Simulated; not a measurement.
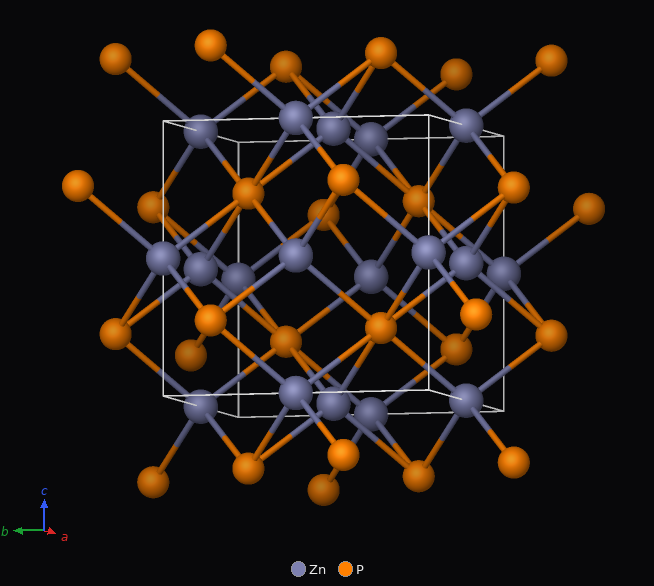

This ball-and-stick model is shown from a general direction. Thin lines show the conventional unit cell, with boundary atoms drawn in all their periodic places. A few atoms beyond the faces are included. Cell: a = 5.680 Å, b = 5.680 Å, c = 5.680 Å, α = 90.00°, β = 90.00°, γ = 90.00°.

Describe the crystal.

Formula: Zn$_{3}$P$_{2}$. Space group Pn-3m (No. 224), lattice primitive cubic. Cell content: 6 Zn, 4 P, that is 2 formula units. Zn sits among four P in a tetrahedral arrangement at about 2.5 Å. The coordination shell of P holds six Zn at about 2.5 Å. The bonds build a three-dimensional framework.

The structure was taken from a structure as deposited in the Crystallography Open Database. Earlier steps of the study may have refined or changed the cell and positions. An electronic-structure calculation with the program was run on it.

Time and hardware: the run behind this (10 atoms in its input) took 50 s (wall time) on one thread of Arm Neoverse V2, with a peak memory of 0.87 GiB. The host was shared, so the time is rough. The program was a development build.
